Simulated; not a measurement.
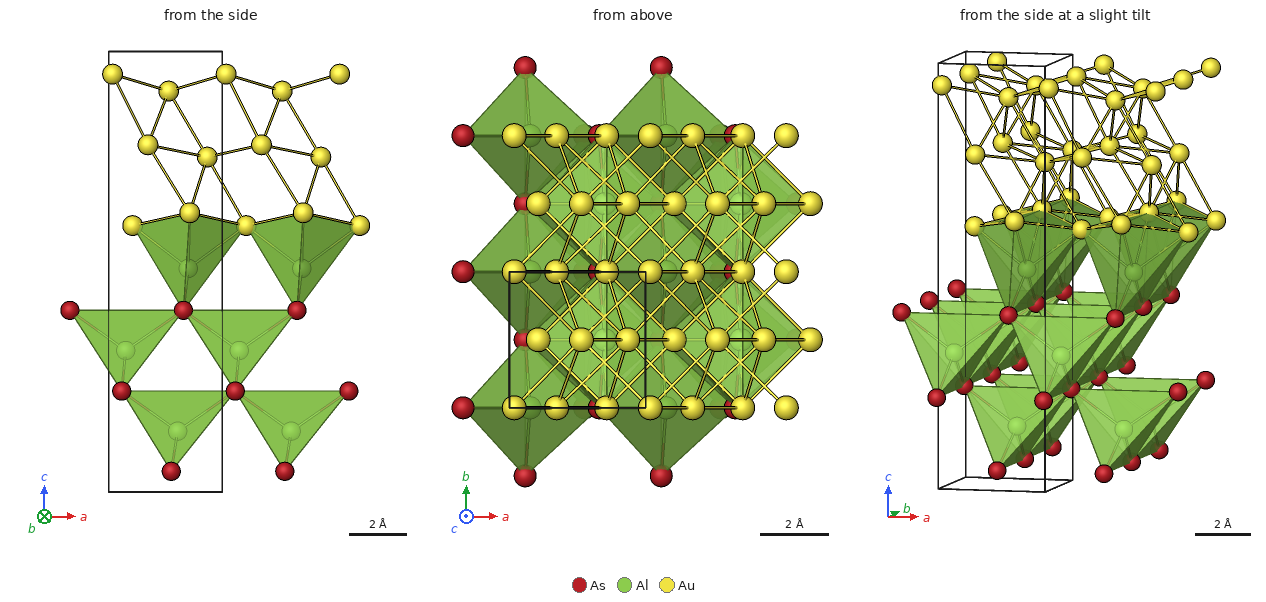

A polyhedral picture of a periodic stack of two materials, seen from the side, from above and from the side at a slight tilt; the box is the simulation cell in a reduced setting, and 2×2 cells are drawn in the plane (a layer on the cell's face shows at both ends).

> What is joined to what, and on which faces?

AlAs (1 0 0) (F-43m, 6 atoms) and Au (1 0 0) (Fm-3m, 6 atoms).

> Give the in-plane cell and the period of the stack.

The in-plane vectors are 4.05 and 4.05 Å long, those of AlAs, to which Au is strained; the stack repeats after 15.7 Å.

The atoms and the stacking vector were relaxed with the program, DFT PBE, scalar-relativistic, plane waves, PAW, the in-plane cell held. The two parents, named as they started, are listed structures, not always the stable forms, and thin layers can change their stacking on relaxation.

Timing: the PBE cell relaxation behind this (12 atoms in its input) took 10 min of wall time on 4 threads of Intel Xeon Platinum 8259CL (Skylake/Cascade Lake), with a peak memory of 1.6 GiB. The host was shared, and the program was a development build.
